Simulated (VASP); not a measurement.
## Cu2P2O7: electronic free energy of the static lattice less the lowest against volume, fitted and tested on a withheld row

System: Cu2P2O7, 4 Cu, 4 P and 14 O in the cell, space group C2/c. From the study “Cu2P2O7: structure and properties in VASP”.

Method: r2SCAN, no spin polarisation; plane waves and PAW (Cu, P, O) (VASP 6.6.1). Settings shared by all rows: PAW datasets (Cu, P, O), PAW release PBE 64, 5×5×3 k-mesh, ENCUT 520 eV, ISMEAR 0, SIGMA 0.05 eV. A metal found without U or exact exchange in such a compound may be an artefact of the functional and of the small cell. Magnetism was not tested. No search among competing phases was made, and a listed structure need not be the one stable at ambient conditions. All values are for a static lattice at zero temperature.

Each row is one run; the cell is scaled evenly and the fractional positions agree within 0.0002.

Results; the value marked ? is withheld:

| volume (Å³/atom) | electronic free energy of the static lattice less the lowest (meV/atom) |
| --- | --- |
| 10.436 | 29.28 |
| 10.658 | 12.89 |
| 10.88 | 3.35 |
| 11.102 | 0.00 |
| 11.324 | 2.15 |
| 11.546 | 9.28 |
| 11.769 | ? |

**Question.** Choose a law, fit it, and give the withheld electronic free energy of the static lattice less the lowest (volume = 11.769 Å³/atom).

**Law.** Energy against volume follows the Birch–Murnaghan form, which is a polynomial in the Eulerian strain: third order, a cubic in t = (V/11.102)^(−2/3) − 1. In symbols, E = c0 + c1 t + c2 t² + c3 t³, with electronic free energy of the static lattice less the lowest in meV/atom.

**Fit.** Least squares on 6 rows gives c0 = -0.0081277, c1 = 37.7208, c2 = 15492 and c3 = 3164.46.

```csv
volume (Å³/atom),t,computed,fit,computed − fit
10.436,0.042105,29.28,29.281,-0.001
10.658,0.027583,12.89,12.886,0.004
10.88,0.013557,3.35,3.358,-0.008
11.102,0,0.00,-0.008,0.008
11.324,-0.013113,2.15,2.154,-0.004
11.546,-0.025804,9.28,9.279,0.001
```

The slope vanishes at t = -0.001218, so the minimum lies at V = 11.102 × (1 + t)^(−3/2) = 11.12 Å³/atom. There B = V d²E/dV² = (4/9)(1 + t)² (d²E/dt²) / V = 198 GPa.

Shape and fractional positions are held, so this modulus can lie above that of a cell free to relax.

**Prediction.** At volume = 11.769 Å³/atom, t = -0.038149, so the law predicts 20.923 meV/atom. The computed value is 20.85 meV/atom, 0.073 below the prediction. The row lies beyond the fitted rows, so this is an extrapolation. The miss is 14 times the rms residual of the fit, 0.005.

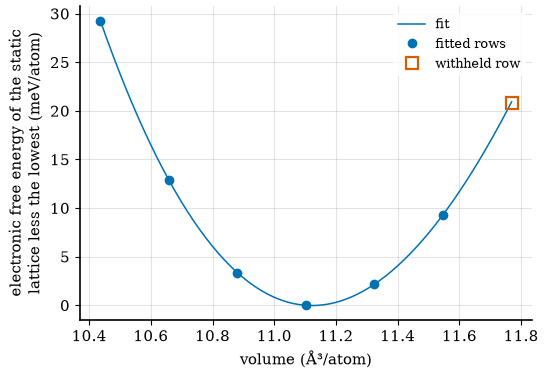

The rows, the fitted law and the withheld row.

Measured cost of this study's runs, whether or not they are used above (VASP, SCF, r2SCAN, Cu2P2O7, 22 atoms, k-mesh 5×5×3, cutoff 520 eV): 6 runs, 2.6 to 3.6 min each, on 8 MPI ranks of Intel Xeon 6975P-C (Granite Rapids), shared host.

[Lines on the potential files, build, host, timing and source positions are cut from VASP's logs without a mark.]

[Logs are printed without paths, hosts, clocks, repeated set-up lines and the standing remarks that a program may print on its own settings, such as how far it seeks lower states.]

[Hosts, paths, dates, database ids (printed as entryN), source tags and the programs' standing remarks are cut or masked in the printed files.]

[A measured line is paired with the nearest computed mode of its activity, which favours agreement.]

[In band tables of VASP the shares of atoms and orbitals are scaled to a sum of 1 inside the atoms' spheres.]
